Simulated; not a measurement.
## One crystal, many levels of theory: BaSrCeTiO6 (F-43m)

What gap does each level of theory give for BaSrCeTiO6 (F-43m), and in what time?

Main program and level: unnamed code; density functionals, hybrids and G0W0, plane waves, PAW.

In doubt: a part-filled 4f shell, where there is one, can sit in one of many states (step 5), so energies may not be the lowest and differences between runs may mislead; derivatives with an open 4f shell can jump between states (step 5), which bears on forces and vibrations.

## Step 1: The starting structure

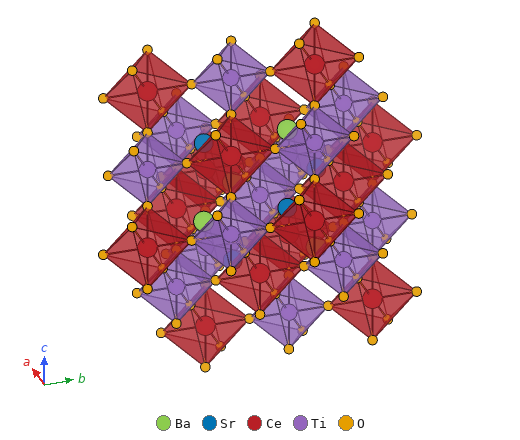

Start, viewed from a free direction; barium green, strontium blue, cerium red, titanium purple, oxygen orange. This picture shows the conventional cell, with its axes. Some periodic images of atoms are drawn too.

The cell and positions are those that the Materials Project relaxed with its own functionals (PBE, PBE+U or r2SCAN), kept fixed. In the band run's own cell and settings the largest force is 0.06 eV/Å. Spin-orbit coupling is left out unless a step names it.

The logs state that the PAW files were generated under PBE.

## Step 2: LDA on the 6×6×6 mesh

This step: DFT, LDA, plane waves, PAW; PAW set soft_1.

The input, input.yaml:

```yaml
crystal:
  lattice:
    - [0.0, 4.21455914, 4.21455914]
    - [4.21455914, 0.0, 4.21455914]
    - [4.21455914, 4.21455914, 0.0]
  atoms:
    - { symbol: Ba, position: [0.25, 0.25, 0.25] }
    - { symbol: Sr, position: [0.75, 0.75, 0.75] }
    - { symbol: Ce, position: [0.0, 0.0, 0.0] }
    - { symbol: Ti, position: [0.5, 0.5, 0.5] }
    - { symbol: O, position: [0.73552437, 0.26447563, 0.26447563] }
    - { symbol: O, position: [0.26447563, 0.73552437, 0.73552437] }
    - { symbol: O, position: [0.73552437, 0.73552437, 0.26447563] }
    - { symbol: O, position: [0.26447563, 0.26447563, 0.73552437] }
    - { symbol: O, position: [0.26447563, 0.73552437, 0.26447563] }
    - { symbol: O, position: [0.73552437, 0.26447563, 0.73552437] }
kpoints:
  mp_grid: { grid: [6, 6, 6] }
  band_path:
    path:
      - [0.0, 0.0, 0.0]
      - [-0.5, -0.5, 0.0]
      - [-0.375, -0.375, 0.25]
      - [-0.375, 0.0, 0.375]
      - [0.0, 0.0, 0.5]
      - [-0.5, -0.25, 0.25]
    npoints: 1
hamiltonian:
  xc: lda
  pseudopotentials: { kind: paw, paw: { folder: soft_1 }, xc_functional: pbe }
scf:
  occupations: { method: fixed }
  n_extra_bands: 7
output:
  eigenvalues: true
  forces: true
  stress: true
  write_density: true
  write_potential: true
  elf: true
  volumetric_format: npy
```

Run with:

```
$ dft run input.yaml --threads 2 --pin off --max-ram 92160MiB --backend cuda --events-out ev --progress --plain --runs-dir out --devices 1 --max-vram 13GiB
```

Numbers of over 12 decimals in the logs are rounded to 6 here.

The program printed:

```text
scf.n_extra_bands = 7 over 40 filled bands (N_el = 80.0): the run solves 47 bands
GPUs: using 1 of 1 available (devices: 1).
Engine: dft, x86_64-unknown-linux-gnu
Pseudopotentials: kind: paw
Pseudopotential: Ba, paw, valence charge 10, recommended cutoff 420 eV (normal), soft_1/Ba.paw
Pseudopotential: Sr, paw, valence charge 10, recommended cutoff 420 eV (normal), soft_1/Sr.paw
Pseudopotential: Ce, paw, valence charge 12, recommended cutoff 420 eV (normal), soft_1/Ce.paw
Pseudopotential: Ti, paw, valence charge 12, recommended cutoff 420 eV (normal), soft_1/Ti.paw
Pseudopotential: O, paw, valence charge 6, recommended cutoff 420 eV (normal), soft_1/O.paw
Functional definition: SPW92
  exchange = slater_x
  correlation = pw_c
device memory: the entry about to start is reckoned to put 2.5 GiB on a device that reports 52.2 GiB free (of which the cap on the GPU budget leaves the run 13.0 GiB)
GPU FFT provider: cuFFT
GPU libraries: cuBLAS 13.8.2, cuFFT 12.4.0, cuSOLVER 12.3.4
Crystal: 10 atoms, lattice volume = 149.722 Å³
Basis set: ecut = 420 eV, 2891 PW (Γ)
Bands: 47, of which v1, the nominal top of the filled ones, is band 40 counted from 1 (39 counted from 0)
Symmetry: 24 space group operations
Space group: F-43m (ITA 216), of the structure as read, at distance tolerance 5.3e-5 Å
k-points: 16 of 216 (time reversal used)
Non-local potential: Ba, projectors of the file, l = 0: 3, l = 1: 2, l = 2: 2, l = 3: 2
Non-local potential: Sr, projectors of the file, l = 0: 3, l = 1: 2, l = 2: 2
Non-local potential: Ce, projectors of the file, l = 0: 3, l = 1: 2, l = 2: 2, l = 3: 3
Non-local potential: Ti, projectors of the file, l = 0: 3, l = 1: 2, l = 2: 3, l = 3: 1
Non-local potential: O, projectors of the file, l = 0: 2, l = 1: 2, l = 2: 1
PAW form: soft (Blöchl's): semilocal exchange-correlation on the pseudo side does not see the compensation charge
PAW frozen core: Ba, regenerated for the run's functional, and the local potential with it (the file was generated under x = pbe(κ = 0.804, μ = 0.219515), c = pbe(β = 0.066725))
PAW frozen core: Sr, regenerated for the run's functional, and the local potential with it (the file was generated under x = pbe(κ = 0.804, μ = 0.219515), c = pbe(β = 0.066725))
PAW frozen core: Ce, regenerated for the run's functional, and the local potential with it (the file was generated under x = pbe(κ = 0.804, μ = 0.219515), c = pbe(β = 0.066725))
PAW frozen core: Ti, regenerated for the run's functional, and the local potential with it (the file was generated under x = pbe(κ = 0.804, μ = 0.219515), c = pbe(β = 0.066725))
PAW frozen core: O, regenerated for the run's functional, and the local potential with it (the file was generated under x = pbe(κ = 0.804, μ = 0.219515), c = pbe(β = 0.066725))
PAW one-centre angular grid: Ba, 194 points (default); XC on 64 Gauss nodes
PAW one-centre angular grid: Sr, 110 points (default); XC on 64 Gauss nodes
PAW one-centre angular grid: Ce, 590 points (default); XC on 64 Gauss nodes
PAW one-centre angular grid: Ti, 590 points (default); XC on 64 Gauss nodes
PAW one-centre angular grid: O, 110 points (default); XC on 64 Gauss nodes
Initial density: superposition of atomic densities (chi_scale 0.1, normalization cell, long waves kept (reshape's long-wave potential 0.01 eV rms))
Initial wavefunctions: pseudopotential atomic-orbital guess
GPU buffer pool allocated for 64000 grid points (all kernels)
GPU transforms: local potential and band sums: pruned to the plane-wave sphere, on 40×40×40
Functional: x = slater, c = lda
SCF iter   1: F=—  HF=-21423.582516 eV  |F-HF|=—  |Δ(HF+E_count)|=         —  Δρ=1.29e-1  dr2=4.51e1  ethr=3.10e-3  ⟨swp⟩=4.5  Hψ=2445  notcnv=0  defer=49
preconditioner: auto → Resta (q_TF=auto, 2.458 Å⁻¹)  ε∞=8.5  [insulator: Δε(μ)=0.212 eV  Ē_g=8.995 eV  n_scr=26 (ndim 8)  ℏωp=24.7 eV  f_vac=0.000  ε∞_Penn≈8.5]
SCF iter   2: F=—  HF=-21425.808809 eV  |F-HF|=—  |Δ(HF+E_count)|=    2.23e0  Δρ=1.03e-1  dr2=1.72e1  ethr=3.10e-3  ⟨swp⟩=4.2  Hψ=1974  notcnv=0  defer=64
SCF iter   3: F=—  HF=-21421.573467 eV  |F-HF|=—  |Δ(HF+E_count)|=    4.24e0  Δρ=5.53e-2  dr2=4.79e0  ethr=3.10e-3  ⟨swp⟩=2.9  Hψ=1560  notcnv=0  defer=64
SCF iter   4: F=—  HF=-21420.483951 eV  |F-HF|=—  |Δ(HF+E_count)|=    1.09e0  Δρ=2.37e-2  dr2=1.94e0  ethr=3.10e-3  ⟨swp⟩=3.9  Hψ=2359  notcnv=0  defer=51
SCF iter   5: F=—  HF=-21421.192337 eV  |F-HF|=—  |Δ(HF+E_count)|=   7.08e-1  Δρ=8.69e-2  dr2=1.71e1  ethr=2.42e-3  ⟨swp⟩=2.8  Hψ=1098  notcnv=0  defer=59  recentre
SCF iter   6: F=—  HF=-21420.295544 eV  |F-HF|=—  |Δ(HF+E_count)|=   8.97e-1  Δρ=1.47e-2  dr2=3.53e-1  ethr=2.42e-3  ⟨swp⟩=4.0  Hψ=1929  notcnv=0  defer=48
SCF iter   7: F=—  HF=-21420.272142 eV  |F-HF|=—  |Δ(HF+E_count)|=   2.34e-2  Δρ=1.24e-2  dr2=3.12e-1  ethr=4.41e-4  ⟨swp⟩=2.7  Hψ=1040  notcnv=0  defer=49
SCF iter   8: F=—  HF=-21420.219571 eV  |F-HF|=—  |Δ(HF+E_count)|=   5.26e-2  Δρ=1.17e-3  dr2=2.84e-3  ethr=3.90e-4  ⟨swp⟩=3.8  Hψ=1275  notcnv=0  defer=56
SCF iter   9: F=—  HF=-21420.220736 eV  |F-HF|=—  |Δ(HF+E_count)|=   1.17e-3  Δρ=2.03e-3  dr2=9.04e-3  ethr=3.55e-6  ⟨swp⟩=3.0  Hψ=1135  notcnv=0  defer=67
SCF iter  10: F=—  HF=-21420.219737 eV  |F-HF|=—  |Δ(HF+E_count)|=   9.99e-4  Δρ=8.18e-4  dr2=1.46e-3  ethr=3.55e-6  ⟨swp⟩=3.4  Hψ=1024  notcnv=0  defer=72
SCF iter  11: F=—  HF=-21420.219534 eV  |F-HF|=—  |Δ(HF+E_count)|=   2.03e-4  Δρ=8.32e-5  dr2=1.46e-5  ethr=1.83e-6  ⟨swp⟩=2.8  Hψ=937  notcnv=0  defer=71
SCF iter  12: F=—  HF=-21420.219453 eV  |F-HF|=—  |Δ(HF+E_count)|=   8.17e-5  Δρ=9.94e-6  dr2=1.35e-7  ethr=1.83e-8  ⟨swp⟩=2.2  Hψ=1249  notcnv=0  defer=62
SCF iter  13: F=—  HF=-21420.219453 eV  |F-HF|=—  |Δ(HF+E_count)|=   7.48e-9  Δρ=7.94e-6  dr2=1.01e-7  ethr=1.25e-10  ⟨swp⟩=18.7  Hψ=7003  notcnv=0
SCF iter  14: F=-21420.219453 eV  HF=-21420.219453 eV  |F-HF|=8.84e-9  |Δ(HF+E_count)|=   1.44e-8  Δρ=2.04e-6  dr2=9.59e-9  ethr=1.25e-10  ⟨swp⟩=11.1  Hψ=7278  notcnv=0
SCF 1 converged in 14 iterations: F = -21420.219453 eV  dr2 = 9.59e-9
[...]
device memory: the entry about to start is reckoned to put 1.7 GiB on a device that reports 49.6 GiB free (of which the cap on the GPU budget leaves the run 13.0 GiB)
NSCF: frozen V_eff on 6 k-points
SCF converged after 14 iterations
Free energy (F): -21420.219453 eV
Harris-Foulkes:  -21420.219453 eV  (|F-HF|=8.84e-9)
Internal energy: -21420.219453 eV  (E = F + TS)
E sigma→0 (E₀):  -21420.219453 eV
Fermi energy:    8.559576 eV
--- Per-component energies (eV) ---
  E_band       = -296.203266
  E_kinetic    = 1910.927723
  E_local      = -4444.333276  (includes V_loc(G=0)·N_el)
  E_nonlocal   = 820.719994
  E_hartree    = 1586.856369
  E_xc         = -1057.267929
  E_vxc        = -1149.095335  (∫ρ·V_xc dr)
  E_paw        = -14915.710937  (= ΣΔE_a)
  E_vpaw       = -608.141787  (= ΣTr[D̂ρ^β])
  E_aug_tail   = 0.004573  (compensation charges beyond the density's cutoff)
  E_ewald      = -5323.334629
  E_core_change = 1.918660  (= ΣΔE_core)
  E_smearing   = -0.000000  (= −TS)
  E_closure    = -0.000000  (closes the sum)
  Σ components = -21420.219453   (vs F -21420.219453, Δ=0.00e0)
--- Forces (eV/Å), atoms counted from 1 ---
  atom   1  Ba     0.00000000    -0.00000000     0.00000000
  atom   2  Sr    -0.00000000     0.00000000    -0.00000000
  atom   3  Ce    -0.00000000    -0.00000000    -0.00000000
  atom   4  Ti    -0.00000000     0.00000000    -0.00000000
  atom   5  O      0.17526000    -0.00000000     0.00000000
  atom   6  O     -0.17526000     0.00000000    -0.00000000
  atom   7  O     -0.00000000     0.00000000    -0.17526000
  atom   8  O      0.00000000    -0.00000000     0.17526000
  atom   9  O      0.00000000     0.17526000    -0.00000000
  atom  10  O     -0.00000000    -0.17526000     0.00000000
  max |Σ_I F_I| component: 7.63e-17 eV/Å
--- Stress (GPa, compression-positive) ---
       -9.376922       0.000000      -0.000000
       -0.000000      -9.376922       0.000000
       -0.000000       0.000000      -9.376922
  P = ⅓ Tr σ = -9.3769 GPa (-93.769 kbar)
--- Band table (eV; the first three rows and the last of 16) ---
  k-point 0: bands = [... 36 lower, 8.0211, 8.5596, 8.5596, 8.5596, 10.6904, 11.0125, 11.0125, 11.0125, ... 3 higher]
  k-point 1: bands = [... 36 lower, 7.8508, 8.4563, 8.4563, 8.4719, 10.6931, 10.9034, 10.9034, 11.0288, ... 3 higher]
  k-point 2: bands = [... 36 lower, 7.7019, 8.1805, 8.1805, 8.2472, 10.6952, 10.8191, 10.8191, 11.0597, ... 3 higher]
  k-point 15: bands = [... 36 lower, 7.7420, 8.0478, 8.3547, 8.4947, 10.7008, 10.9380, 10.9755, 10.9784, ... 3 higher]
```

It took 10 s on 1 × NVIDIA H100 80GB HBM3 (shared by 6 runs) with 2 threads of AMD EPYC 7R13 (Zen 3), shared host; peak memory 1 GiB; 13 s of CPU time.

The column dr2 measures how far the density is from self-consistency, as an energy; F and HF (Harris–Foulkes) agree once it is small.

Numbers from this step:

```
pressure             : -9.377 GPa
gap                  : 2.131 eV
valence top at       : Γ
conduction bottom at : Γ
least direct gap     : 2.131 eV
```

Over mesh and listed points the gap is 2.131 eV, direct, at k = Γ. The pressure in this cell is -9 GPa; the cell is kept.

## Step 3: PBEsol on the 6×6×6 mesh

This step: DFT, PBEsol, plane waves, PAW; PAW set soft_1.

Edit input.yaml of step 2 so:

```diff
@@ -28,3 +28,3 @@
 hamiltonian:
-  xc: lda
+  xc: pbesol
   pseudopotentials: { kind: paw, paw: { folder: soft_1 }, xc_functional: pbe }
```

The program printed:

```text
[...]
GPUs: using 1 of 1 available (devices: 1).
[...]
GPU FFT provider: cuFFT
GPU libraries: cuBLAS 13.8.2, cuFFT 12.4.0, cuSOLVER 12.3.4
Crystal: 10 atoms, lattice volume = 149.722 Å³
Basis set: ecut = 420 eV, 2891 PW (Γ), exchange–correlation on 80×80×80 points (8 copies of the dense FFT grid, shifted against one another)
Bands: 47, of which v1, the nominal top of the filled ones, is band 40 counted from 1 (39 counted from 0)
Symmetry: 24 space group operations
[...]
k-points: 16 of 216 (time reversal used)
[...]
GPU buffer pool allocated for 64000 grid points (all kernels)
[...]
SCF iter   1: F=—  HF=-21698.174868 eV  |F-HF|=—  |Δ(HF+E_count)|=         —  Δρ=1.18e-1  dr2=3.79e1  ethr=3.10e-3  ⟨swp⟩=4.6  Hψ=2439  notcnv=0  defer=48
[...]
atom   5  O      0.08991334    -0.00000000     0.00000000
  atom   6  O     -0.08991334     0.00000000     0.00000000
  atom   7  O     -0.00000000     0.00000000    -0.08991334
  atom   8  O      0.00000000    -0.00000000     0.08991334
  atom   9  O      0.00000000     0.08991334    -0.00000000
  atom  10  O     -0.00000000    -0.08991334     0.00000000
  max |Σ_I F_I| component: 4.74e-17 eV/Å
--- Stress (GPa, compression-positive) ---
       -5.592335       0.000000      -0.000000
       -0.000000      -5.592335       0.000000
       -0.000000       0.000000      -5.592335
  P = ⅓ Tr σ = -5.5923 GPa (-55.923 kbar)
--- Band table (eV; the first three rows and the last of 16) ---
  k-point 0: bands = [... 36 lower, 8.2617, 8.8003, 8.8003, 8.8003, 10.9606, 11.2876, 11.2876, 11.2876, ... 3 higher]
  k-point 1: bands = [... 36 lower, 8.0907, 8.6973, 8.6973, 8.7129, 10.9630, 11.1800, 11.1800, 11.3038, ... 3 higher]
  k-point 2: bands = [... 36 lower, 7.9444, 8.4218, 8.4218, 8.4887, 10.9647, 11.0962, 11.0962, 11.3345, ... 3 higher]
  k-point 15: bands = [... 36 lower, 7.9800, 8.2892, 8.5956, 8.7351, 10.9699, 11.2141, 11.2505, 11.2540, ... 3 higher]
[key lines of the parts left out:]
SCF converged after 13 iterations
Free energy (F): -21695.196719 eV
Fermi energy:    8.800327 eV
```

Elapsed: 9.7 s, on 1 × NVIDIA H100 80GB HBM3 (shared by 6 runs) with 2 threads; peak memory 1 GiB.

This step gave:

```yaml
pressure: -5.592 GPa
gap: 2.160 eV
valence_top_at: Γ
conduction_bottom_at: Γ
least_direct_gap: 2.160 eV
```

Over mesh and listed points the gap is 2.160 eV, direct, at k = Γ. The pressure in this cell is -6 GPa; the cell is kept. PBEsol against LDA: 2.160 − 2.131 = +0.029 eV, with the same mesh, files and cutoff, and both edges at the same k points.

## Step 4: PBE on the 6×6×6 mesh

Levels along a band path and on the mesh show where this functional puts the band edges.

This step: DFT, PBE, plane waves, PAW; PAW set soft_1.

input.yaml, the sections that differ from step 3:

```yaml
kpoints:
  mp_grid: { grid: [6, 6, 6] }
  band_path:
    path:
      - [[0.0, 0.0, 0.0], [-0.5, -0.5, 0.0], [-0.375, -0.375, 0.25]]
      - [[-0.375, 0.0, 0.375], [0.0, 0.0, 0.0], [0.0, 0.0, 0.5], [-0.5, -0.25, 0.25], [-0.5, -0.5, 0.0]]
    npoints: 10
hamiltonian:
  xc: pbe
  pseudopotentials: { kind: paw, paw: { folder: soft_1 } }
scf:
  occupations: { method: fermi_dirac, width: 0.02 }
  n_extra_bands: 7
# crystal, output: as in step 3
```

The program printed:

```text
[...]
GPUs: using 1 of 1 available (devices: 1).
[...]
GPU FFT provider: cuFFT
GPU libraries: cuBLAS 13.8.2, cuFFT 12.4.0, cuSOLVER 12.3.4
Crystal: 10 atoms, lattice volume = 149.722 Å³
Basis set: ecut = 420 eV, 2891 PW (Γ), exchange–correlation on 80×80×80 points (8 copies of the dense FFT grid, shifted against one another)
[...]
k-point 0: bands = [... 36 lower, 8.4144, 8.9512, 8.9512, 8.9512, 11.1111, 11.4405, 11.4405, 11.4405, ... 3 higher]
  k-point 1: bands = [... 36 lower, 8.2463, 8.8502, 8.8502, 8.8653, 11.1131, 11.3413, 11.3413, 11.4563, ... 3 higher]
  k-point 2: bands = [... 36 lower, 8.1089, 8.5799, 8.5799, 8.6449, 11.1144, 11.2581, 11.2581, 11.4861, ... 3 higher]
  k-point 15: bands = [... 36 lower, 8.1408, 8.4471, 8.7496, 8.8860, 11.1190, 11.3711, 11.4045, 11.4080, ... 3 higher]
[key lines of the parts left out:]
SCF converged after 10 iterations
Free energy (F): -21990.089751 eV
Fermi energy:    10.001822 eV
P = ⅓ Tr σ = -0.7480 GPa (-7.480 kbar)
```

Wall time 5.7 s (1 × NVIDIA H100 80GB HBM3 (shared by 6 runs) with 2 threads); peak memory 1 GiB.

This step gave:

```yaml
pressure: -0.7480 GPa
gap: 2.160 eV
valence_top_at: Γ
conduction_bottom_at: Γ
least_direct_gap: 2.160 eV
```

Over mesh and path the gap is 2.160 eV, direct, at k = Γ. PBE against PBEsol: 2.160 − 2.160 = +0.000 eV, with the same mesh, files and cutoff, and both edges at the same k points.

## Step 5: PBE+SOC on the 6×6×6 mesh

This run has two-component orbitals with spin-orbit coupling.

This step: DFT, PBE with spin-orbit coupling, plane waves, PAW; PAW set soft_1.

Edit input.yaml of step 4 so:

```diff
@@ -20,11 +20,18 @@
     path:
-      - [[0.0, 0.0, 0.0], [-0.5, -0.5, 0.0], [-0.375, -0.375, 0.25]]
-      - [[-0.375, 0.0, 0.375], [0.0, 0.0, 0.0], [0.0, 0.0, 0.5], [-0.5, -0.25, 0.25], [-0.5, -0.5, 0.0]]
-    npoints: 10
+      - [0.0, 0.0, 0.0]
+      - [-0.5, -0.5, 0.0]
+      - [-0.375, -0.375, 0.25]
+      - [-0.375, 0.0, 0.375]
+      - [0.0, 0.0, 0.5]
+      - [-0.5, -0.25, 0.25]
+    npoints: 1
 hamiltonian:
   xc: pbe
-  pseudopotentials: { kind: paw, paw: { folder: soft_1 } }
+  pseudopotentials: { kind: paw_fr, paw: { folder: soft_1 } }
 scf:
-  occupations: { method: fermi_dirac, width: 0.02 }
-  n_extra_bands: 7
+  occupations: { method: fixed }
+  n_extra_bands: 14
+magnetization:
+  noncollinear: true
+  spin_orbit: true
 output:
@@ -33,5 +40 @@
   stress: true
-  write_density: true
-  write_potential: true
-  elf: true
-  volumetric_format: npy
```

The program printed:

```text
[...]
GPUs: using 1 of 1 available (devices: 1).
[...]
non-collinear run that drives no moment, with spin-orbit: no starting moment large enough to seed its density (crystal.atoms[].spin), no starting occupations that ask for one, no magnetisation constraint and no magnetic field, so the semilocal B_xc is pinned to zero
[...]
k-point 1: bands = [... 76 lower, 8.8610, 8.8610, 8.8623, 8.8625, 11.0510, 11.0510, 11.3264, 11.3293, ... 10 higher]
  k-point 2: bands = [... 76 lower, 8.6059, 8.6060, 8.6395, 8.6395, 11.0388, 11.0388, 11.2243, 11.2258, ... 10 higher]
  k-point 15: bands = [... 76 lower, 8.7274, 8.7518, 8.8917, 8.9138, 11.0537, 11.0582, 11.3526, 11.3540, ... 10 higher]
[key lines of the parts left out:]
SCF converged after 13 iterations
Magnetization: |M| = 0.0000 μB,  M = (+0.0000, +0.0000, +0.0000) μB
Free energy (F): -22001.455776 eV
Fermi energy:    8.950886 eV
P = ⅓ Tr σ = -0.7892 GPa (-7.892 kbar)
```

Elapsed: 12 s, on 1 × NVIDIA H100 80GB HBM3 (shared by 6 runs) with 2 threads; peak memory 1.2 GiB; 11 s of CPU time.

This step gave:

| Item | Value |
| --- | --- |
| pressure | -0.7892 GPa |
| gap | 2.082 eV |
| valence top at | Γ |
| conduction bottom at | L |
| least direct gap | 2.108 eV |

Over mesh and listed points the gap is 2.082 eV, from k = Γ to k = (0.000, 0.000, 0.500). The least direct gap found is 2.108 eV, at k = Γ. PBE+SOC against PBE: 2.082 − 2.160 = −0.078 eV. Mesh, set of files and cutoff are the same, but the conduction bottom lies at another k point, so this need not be the shift of one pair of states. The spin-orbit run sees mesh and listed points alone, so its gap is an upper bound: the coupling can move an edge off these points, the more so as this crystal has no centre of inversion, and the change over the zone, its sign included where it is small, is not known.

[end of part 1 of 3]

[Paths, hosts, dates, memory and timing lines, banners, echoed tables and standing remarks are left out of the program output.]

[Logs are printed without paths, hosts, clocks, repeated set-up lines and the standing remarks that a program may print on its own settings, such as how far it seeks lower states.]

[Runs of the session that timed out or met a known fault of the program may be left out.]

[Cells called generated may have been cut or substituted from an entry of the Crystallography Open Database or the Materials Project.]

[Hosts, paths, dates, database ids (printed as entryN), source tags and the programs' standing remarks are cut or masked in the printed files.]

[Where an RPA ε∞ is given, it is that of the G0W0 mesh and is not shown converged in it. Names of k-points follow the symmetry that the program found, which can be lower than the space group named. Band edges on a path are those of the sampled points; other points can move an edge, and change direct to indirect where valleys lie close.]

[Hybrid gaps are those of their k-mesh and are not shown converged in it.]
